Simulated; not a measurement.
Geometry relaxation of MgO (part 1 of 2)

- system: MgO (2 atoms in the cell)
- method: DFT LDA, scalar-relativistic, plane waves, PAW, no spin polarisation

The structure derives from an entry of the Crystallography Open Database. It belongs to a series of runs on one base structure; here: relaxed at 6 GPa. Figures and captions count atoms from 1; the log counts them from 0 in places.

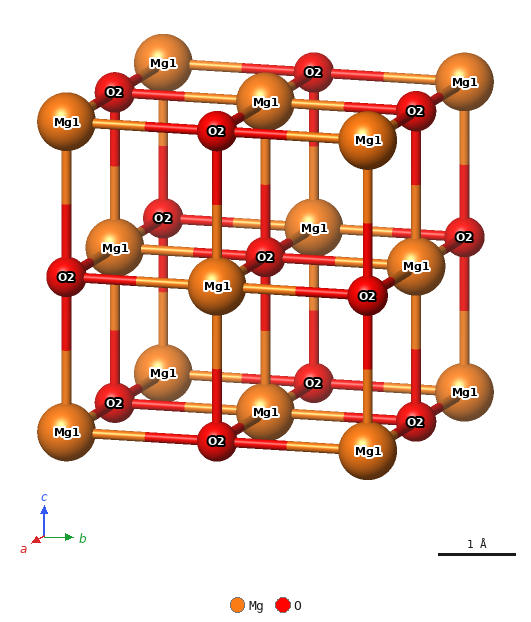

*The structure as given in the input (ball-and-stick view of the cell 4 times as large as that of the calculation, set on its symmetry axes, seen at an oblique angle; atoms are numbered from 1 in the order of the input).*

## Input file
```yaml
crystal:
  lattice:
    - [0.0, 2.0795508132, 2.0795508132]
    - [2.0795508132, 0.0, 2.0795508132]
    - [2.0795508132, 2.0795508132, 0.0]
  atoms:
    - { symbol: Mg, position: [0.0, 0.0, 0.0] }
    - { symbol: O, position: [0.5, 0.5, 0.5] }
basis:
  ecutwfc: 420
kpoints:
  mp_grid: { grid: [10, 10, 10] }
hamiltonian:
  xc: lda
scf:
  occupations: { method: fixed }
output:
  forces: true
  stress: true
  eigenvalues: true
  write_density: true
  write_potential: true
  elf: true
  volumetric_format: npy
relax:
  adjacent_minimum: "off"
  f_tol: 0.001
  max_steps: 60
  cell: { stress_tol: 0.02, p_target: 6.0 }
```

Run on 1 thread of Intel Xeon @ 2.50GHz (Skylake/Cascade Lake), 189 GiB of memory available, shared host.

Run as:
```bash
dft run input.yaml --threads 1 --pin off --max-ram 3072MiB --backend cpu --events-out ev --progress --plain --runs-dir out
```

## What the program printed
```
Engine: dft, x86_64-unknown-linux-gnu
Pseudopotentials: kind: paw
Pseudopotential: Mg, paw, valence charge 10, recommended cutoff 420 eV (normal), Mg.paw
Pseudopotential: O, paw, valence charge 6, recommended cutoff 420 eV (normal), O.paw
Functional definition: SPW92
  exchange = slater_x
  correlation = pw_c
Crystal: 2 atoms, lattice volume = 17.986 Å³
Basis set: ecut = 420 eV, 339 PW (Γ)
Bands: 12, of which v1, the nominal top of the filled ones, is band 8 counted from 1 (7 counted from 0)
Symmetry: 48 space group operations
Space group: Fm-3m (ITA 225), of the structure as read, at distance tolerance 2.6e-5 Å
k-points: 47 of 1000
Non-local potential: Mg, projectors of the file, l = 0: 3, l = 1: 2, l = 2: 1
Non-local potential: O, projectors of the file, l = 0: 2, l = 1: 2, l = 2: 1
PAW form: soft (Blöchl's): semilocal exchange-correlation on the pseudo side does not see the compensation charge
PAW frozen core: Mg, regenerated for the run's functional, and the local potential with it (the file was generated under x = pbe(κ = 0.804, μ = 0.2195149727645171), c = pbe(β = 0.06672455060314922))
PAW frozen core: O, regenerated for the run's functional, and the local potential with it (the file was generated under x = pbe(κ = 0.804, μ = 0.2195149727645171), c = pbe(β = 0.06672455060314922))
PAW one-centre angular grid: Mg, 110 points (default); XC on 64 Gauss nodes
PAW one-centre angular grid: O, 110 points (default); XC on 64 Gauss nodes
Initial density: superposition of atomic densities (neutral atoms: chi_scale 0, normalization atom), corrected by the library's trained network
Initial wavefunctions: pseudopotential atomic-orbital guess
Functional: x = slater, c = lda
SCF iter   1: F=—  HF=-2460.083347 eV  |F-HF|=—  |Δ(HF+E_count)|=         —  Δρ=1.80e-2  dr2=4.59e-2  ethr=1.77e-3  ⟨swp⟩=4.7  Hψ=2968  notcnv=0  defer=80
preconditioner: auto → none  [insulator: Δε(μ)=4.883 eV  Ē_g=18.541 eV  n_scr=8 (ndim 8)  ℏωp=24.8 eV  f_vac=0.000  ε∞_Penn≈2.8]
SCF iter   2: F=—  HF=-2460.068442 eV  |F-HF|=—  |Δ(HF+E_count)|=   1.49e-2  Δρ=8.92e-3  dr2=7.39e-3  ethr=2.87e-4  ⟨swp⟩=2.5  Hψ=1184  notcnv=0  defer=91
SCF iter   3: F=—  HF=-2460.065733 eV  |F-HF|=—  |Δ(HF+E_count)|=   2.71e-3  Δρ=1.95e-3  dr2=3.80e-4  ethr=4.62e-5  ⟨swp⟩=2.0  Hψ=828  notcnv=0  defer=92
SCF iter   4: F=—  HF=-2460.065516 eV  |F-HF|=—  |Δ(HF+E_count)|=   2.17e-4  Δρ=4.20e-4  dr2=1.39e-5  ethr=2.37e-6  ⟨swp⟩=2.1  Hψ=962  notcnv=0  defer=83
SCF iter   5: F=—  HF=-2460.065511 eV  |F-HF|=—  |Δ(HF+E_count)|=   5.32e-6  Δρ=2.54e-5  dr2=7.26e-8  ethr=8.71e-8  ⟨swp⟩=2.0  Hψ=884  notcnv=0
SCF iter   6: F=-2460.065510 eV  HF=-2460.065510 eV  |F-HF|=1.29e-10  |Δ(HF+E_count)|=   2.34e-8  Δρ=2.30e-6  dr2=5.07e-10  ethr=4.54e-10  ⟨swp⟩=7.0  Hψ=3741  notcnv=0
SCF 1 converged in 6 iterations: F = -2460.065510 eV  dr2 = 5.07e-10
  greatest PAW one-centre occupation: 1.000 electrons in one spin orbital (limit 2), on the Mg atom at site 0 (counted from 0), in its partial waves of l = 1
relax step   1: F+E_penalty+E_count = -2460.06551050 eV  Δ(F+E_penalty+E_count) = +0.000e0 eV  max|allowed force component| = 7.593e-30 eV/Å  Δτ_max = 0.0000 Å  P = -0.001 GPa  Ω = 17.986 Å³  (6 SCF iters, dr2 threshold 1.00e-7 eV, accepted)
Crystal: 2 atoms, lattice volume = 17.737 Å³
Basis set: ecut = 420 eV, 331 PW (Γ)
Initial density: handed on by an earlier stage of this run
Initial wavefunctions: those handed on with the density
iter 1 solved again at ethr=2.28e-6 eV; its pass at ethr=3.10e-3 eV (dr2=3.65e-4 eV) is discarded
SCF iter   1: F=—  HF=-2460.064967 eV  |F-HF|=—  |Δ(HF+E_count)|=         —  Δρ=1.63e-3  dr2=3.59e-4  ethr=2.28e-6  ⟨swp⟩=2.5  Hψ=3388  notcnv=0  defer=80
preconditioner: auto → none  [insulator: Δε(μ)=5.190 eV  Ē_g=18.847 eV  n_scr=8 (ndim 8)  ℏωp=24.9 eV  f_vac=0.000  ε∞_Penn≈2.8]
SCF iter   2: F=—  HF=-2460.064875 eV  |F-HF|=—  |Δ(HF+E_count)|=   9.27e-5  Δρ=7.76e-4  dr2=6.78e-5  ethr=2.24e-6  ⟨swp⟩=2.0  Hψ=835  notcnv=0  defer=80
SCF iter   3: F=—  HF=-2460.064855 eV  |F-HF|=—  |Δ(HF+E_count)|=   1.93e-5  Δρ=2.22e-4  dr2=4.61e-6  ethr=4.24e-7  ⟨swp⟩=2.0  Hψ=751  notcnv=0  defer=9
SCF iter   4: F=-2460.064855 eV  HF=-2460.064855 eV  |F-HF|=8.64e-9  |Δ(HF+E_count)|=   6.03e-7  Δρ=4.05e-5  dr2=1.33e-7  ethr=1.25e-9  ⟨swp⟩=7.9  Hψ=4184  notcnv=0
SCF 2 converged in 4 iterations: F = -2460.064855 eV  dr2 = 1.33e-7
relax step   2: F+E_penalty+E_count = -2460.06485483 eV  Δ(F+E_penalty+E_count) = +6.557e-4 eV  max|allowed force component| = 5.538e-30 eV/Å  Δτ_max = 0.0000 Å  P = +2.604 GPa  Ω = 17.737 Å³  energy of the carried Pulay correction = +1.349e-3 eV  (4 SCF iters, dr2 threshold 2.00e-7 eV, accepted)
Crystal: 2 atoms, lattice volume = 17.422 Å³
iter 1 solved again at ethr=4.00e-6 eV; its pass at ethr=3.10e-3 eV (dr2=6.40e-4 eV) is discarded
SCF iter   1: F=—  HF=-2460.058232 eV  |F-HF|=—  |Δ(HF+E_count)|=         —  Δρ=2.18e-3  dr2=6.35e-4  ethr=4.00e-6  ⟨swp⟩=2.3  Hψ=3325  notcnv=0  defer=89
preconditioner: auto → none  [insulator: Δε(μ)=5.382 eV  Ē_g=19.063 eV  n_scr=8 (ndim 8)  ℏωp=25.2 eV  f_vac=0.000  ε∞_Penn≈2.7]
SCF iter   2: F=—  HF=-2460.058066 eV  |F-HF|=—  |Δ(HF+E_count)|=   1.66e-4  Δρ=1.03e-3  dr2=1.14e-4  ethr=3.97e-6  ⟨swp⟩=2.0  Hψ=836  notcnv=0  defer=87
SCF iter   3: F=—  HF=-2460.058033 eV  |F-HF|=—  |Δ(HF+E_count)|=   3.30e-5  Δρ=2.98e-4  dr2=7.94e-6  ethr=7.14e-7  ⟨swp⟩=2.0  Hψ=789  notcnv=0  defer=40
SCF iter   4: F=—  HF=-2460.058032 eV  |F-HF|=—  |Δ(HF+E_count)|=   1.14e-6  Δρ=5.37e-5  dr2=2.29e-7  ethr=4.96e-8  ⟨swp⟩=2.0  Hψ=749  notcnv=0  defer=59
SCF iter   5: F=-2460.058032 eV  HF=-2460.058032 eV  |F-HF|=6.74e-10  |Δ(HF+E_count)|=   6.19e-9  Δρ=4.30e-6  dr2=1.23e-9  ethr=1.25e-9  ⟨swp⟩=9.2  Hψ=4118  notcnv=0
SCF 3 converged in 5 iterations: F = -2460.058032 eV  dr2 = 1.23e-9
  greatest PAW one-centre occupation: 1.001 electrons in one spin orbital (limit 2), on the Mg atom at site 0 (counted from 0), in its partial waves of l = 1
relax step   3: F+E_penalty+E_count = -2460.05803159 eV  Δ(F+E_penalty+E_count) = +6.823e-3 eV  max|allowed force component| = 1.265e-30 eV/Å  Δτ_max = 0.0000 Å  P = +6.146 GPa  Ω = 17.422 Å³  energy of the carried Pulay correction = +3.079e-3 eV  (5 SCF iters, dr2 threshold 2.00e-7 eV, accepted)
Crystal: 2 atoms, lattice volume = 17.435 Å³
iter 1 solved again at ethr=7.14e-9 eV; its pass at ethr=3.10e-3 eV (dr2=1.14e-6 eV) is discarded
SCF iter   1: F=—  HF=-2460.058445 eV  |F-HF|=—  |Δ(HF+E_count)|=         —  Δρ=9.07e-5  dr2=1.09e-6  ethr=7.14e-9  ⟨swp⟩=2.5  Hψ=3267  notcnv=0
preconditioner: auto → none  [insulator: Δε(μ)=5.358 eV  Ē_g=19.040 eV  n_scr=8 (ndim 8)  ℏωp=25.2 eV  f_vac=0.000  ε∞_Penn≈2.7]
SCF iter   2: F=—  HF=-2460.058445 eV  |F-HF|=—  |Δ(HF+E_count)|=   2.92e-7  Δρ=4.19e-5  dr2=1.96e-7  ethr=6.82e-9  ⟨swp⟩=2.0  Hψ=746  notcnv=0
SCF iter   3: F=-2460.058445 eV  HF=-2460.058445 eV  |F-HF|=3.94e-9  |Δ(HF+E_count)|=   6.23e-8  Δρ=1.04e-5  dr2=9.97e-9  ethr=3.34e-10  ⟨swp⟩=8.8  Hψ=3696  notcnv=0
SCF 4 converged in 3 iterations: F = -2460.058445 eV  dr2 = 9.97e-9
relax step   4: F+E_penalty+E_count = -2460.05844472 eV  Δ(F+E_penalty+E_count) = -4.131e-4 eV  max|allowed force component| = 4.881e-30 eV/Å  Δτ_max = 0.0000 Å  P = +5.997 GPa  Ω = 17.435 Å³  energy of the carried Pulay correction = +3.008e-3 eV  (3 SCF iters, dr2 threshold 5.34e-8 eV, accepted)
Initial wavefunctions: pseudopotential atomic-orbital guess (no wavefunctions were taken with the density)
iter 1 solved again at ethr=2.48e-8 eV; its pass at ethr=3.10e-3 eV (dr2=3.96e-6 eV) is discarded
SCF iter   1: F=—  HF=-2460.055988 eV  |F-HF|=—  |Δ(HF+E_count)|=         —  Δρ=2.99e-4  dr2=2.30e-6  ethr=2.48e-8  ⟨swp⟩=3.3  Hψ=4539  notcnv=0  defer=90
preconditioner: auto → none  [insulator: Δε(μ)=5.359 eV  Ē_g=19.040 eV  n_scr=8 (ndim 8)  ℏωp=25.2 eV  f_vac=0.000  ε∞_Penn≈2.7]
SCF iter   2: F=—  HF=-2460.055986 eV  |F-HF|=—  |Δ(HF+E_count)|=   1.80e-6  Δρ=1.37e-4  dr2=7.42e-7  ethr=1.44e-8  ⟨swp⟩=2.0  Hψ=750  notcnv=0  defer=60
SCF iter   3: F=—  HF=-2460.055989 eV  |F-HF|=—  |Δ(HF+E_count)|=   2.22e-6  Δρ=6.44e-5  dr2=1.26e-7  ethr=4.64e-9  ⟨swp⟩=2.0  Hψ=668  notcnv=0  defer=14
SCF iter   4: F=—  HF=-2460.055989 eV  |F-HF|=—  |Δ(HF+E_count)|=   1.81e-9  Δρ=3.87e-6  dr2=6.57e-10  ethr=7.88e-10  ⟨swp⟩=2.0  Hψ=752  notcnv=0  defer=14
SCF iter   5: F=—  HF=-2460.055989 eV  |F-HF|=—  |Δ(HF+E_count)|=  1.55e-10  Δρ=3.35e-7  dr2=6.60e-12  ethr=4.10e-12  ⟨swp⟩=1.1  Hψ=580  notcnv=0  defer=14
SCF iter   6: F=-2460.055989 eV  HF=-2460.055989 eV  |F-HF|=4.55e-13  |Δ(HF+E_count)|=  9.09e-13  Δρ=1.63e-8  dr2=2.54e-14  ethr=1.00e-12  ⟨swp⟩=6.4  Hψ=2619  notcnv=0
SCF 5 converged in 6 iterations: F = -2460.055989 eV  dr2 = 2.54e-14
relax step   5: F+E_penalty+E_count = -2460.05598869 eV  Δ(F+E_penalty+E_count) = +2.456e-3 eV  max|allowed force component| = 4.487e-30 eV/Å  Δτ_max = 0.0000 Å  P = +5.726 GPa  Ω = 17.435 Å³  stress off target by 2.74e-1 GPa  SCF on the basis re-selected at this cell (its energy is not comparable with the rows above)  (6 SCF iters)
basis re-selected at this cell: Δ(F+E_penalty+E_count) = +2.456e-3 eV, ΔP = -0.271 GPa vs the last step (what re-selecting the basis moved, of the pressure what is left beyond the Pulay correction that the steps carried, after the strain that the cell walked since its last selection, with what the two solves' SCF thresholds leave and, on support functions, any second-order correction that the steps lacked; it is no measure of the basis error at this ecutwfc). This SCF's stress stands 2.74e-1 GPa from its target on what of the cell is left free (relax.cell.stress_tol is 2.00e-2 GPa) and its largest allowed force component is 4.49e-30 eV/Å (relax.f_tol is 1.00e-3 eV/Å): not within both, so this SCF does not close the relaxation
Crystal: 2 atoms, lattice volume = 17.411 Å³
iter 1 solved again at ethr=2.47e-8 eV; its pass at ethr=3.10e-3 eV (dr2=3.95e-6 eV) is discarded
SCF iter   1: F=—  HF=-2460.055255 eV  |F-HF|=—  |Δ(HF+E_count)|=         —  Δρ=1.69e-4  dr2=3.79e-6  ethr=2.47e-8  ⟨swp⟩=2.4  Hψ=3220  notcnv=0
preconditioner: auto → none  [insulator: Δε(μ)=5.374 eV  Ē_g=19.058 eV  n_scr=8 (ndim 8)  ℏωp=25.2 eV  f_vac=0.000  ε∞_Penn≈2.7]
SCF iter   2: F=—  HF=-2460.055254 eV  |F-HF|=—  |Δ(HF+E_count)|=   9.98e-7  Δρ=7.92e-5  dr2=6.85e-7  ethr=2.37e-8  ⟨swp⟩=2.0  Hψ=746  notcnv=0
SCF iter   3: F=-2460.055254 eV  HF=-2460.055254 eV  |F-HF|=1.16e-8  |Δ(HF+E_count)|=   2.10e-7  Δρ=2.16e-5  dr2=4.12e-8  ethr=1.17e-9  ⟨swp⟩=9.0  Hψ=3970  notcnv=0
SCF 6 converged in 3 iterations: F = -2460.055254 eV  dr2 = 4.12e-8
relax step   6: F+E_penalty+E_count = -2460.05525354 eV  Δ(F+E_penalty+E_count) = +7.351e-4 eV  max|allowed force component| = 2.715e-29 eV/Å  Δτ_max = 0.0000 Å  P = +5.997 GPa  Ω = 17.411 Å³  energy of the carried Pulay correction = +1.254e-4 eV  (3 SCF iters, dr2 threshold 1.88e-7 eV, accepted)
iter 1 solved again at ethr=2.34e-8 eV; its pass at ethr=3.10e-3 eV (dr2=3.74e-6 eV) is discarded
SCF iter   1: F=—  HF=-2460.055185 eV  |F-HF|=—  |Δ(HF+E_count)|=         —  Δρ=2.09e-5  dr2=3.96e-8  ethr=2.34e-8  ⟨swp⟩=3.3  Hψ=4549  notcnv=0  defer=90
preconditioner: auto → none  [insulator: Δε(μ)=5.373 eV  Ē_g=19.057 eV  n_scr=8 (ndim 8)  ℏωp=25.2 eV  f_vac=0.000  ε∞_Penn≈2.7]
SCF iter   2: F=—  HF=-2460.055187 eV  |F-HF|=—  |Δ(HF+E_count)|=   1.44e-6  Δρ=1.14e-5  dr2=8.98e-9  ethr=2.47e-10  ⟨swp⟩=2.3  Hψ=915  notcnv=0  defer=61
SCF iter   3: F=—  HF=-2460.055187 eV  |F-HF|=—  |Δ(HF+E_count)|=  6.12e-10  Δρ=6.46e-6  dr2=5.39e-9  ethr=5.61e-11  ⟨swp⟩=2.0  Hψ=707  notcnv=0  defer=61
SCF iter   4: F=—  HF=-2460.055187 eV  |F-HF|=—  |Δ(HF+E_count)|=   1.61e-9  Δρ=3.73e-7  dr2=1.02e-11  ethr=3.37e-11  ⟨swp⟩=2.0  Hψ=736  notcnv=0  defer=61
SCF iter   5: F=-2460.055187 eV  HF=-2460.055187 eV  |F-HF|=9.09e-13  |Δ(HF+E_count)|=  2.27e-12  Δρ=5.91e-8  dr2=2.24e-13  ethr=1.00e-12  ⟨swp⟩=7.2  Hψ=2761  notcnv=0
SCF 7 converged in 5 iterations: F = -2460.055187 eV  dr2 = 2.24e-13
relax step   7: F+E_penalty+E_count = -2460.05518683 eV  Δ(F+E_penalty+E_count) = +6.672e-5 eV  max|allowed force component| = 2.077e-29 eV/Å  Δτ_max = 0.0000 Å  P = +5.992 GPa  Ω = 17.411 Å³  stress off target by 8.30e-3 GPa  SCF on the basis re-selected at this cell (its energy is not comparable with the rows above)  (5 SCF iters)
```

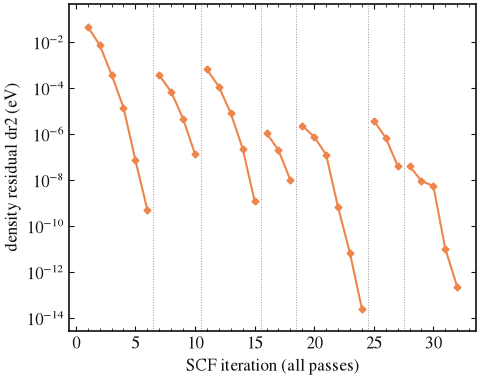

*Convergence of the self-consistent field: density residual dr2 against the SCF iteration. The dotted lines part the SCF passes of the relaxation: geometry steps, rejected trials and re-solves on a re-selected basis.*

The 7 passes take 3 to 6 iterations each, 32 in all.

The LDA cell relaxation behind this (2 atoms in its input) took 12 s (wall time) on one thread of Intel Xeon at 2.5 GHz (Skylake/Cascade Lake). The machine was shared, and the program was a development build.
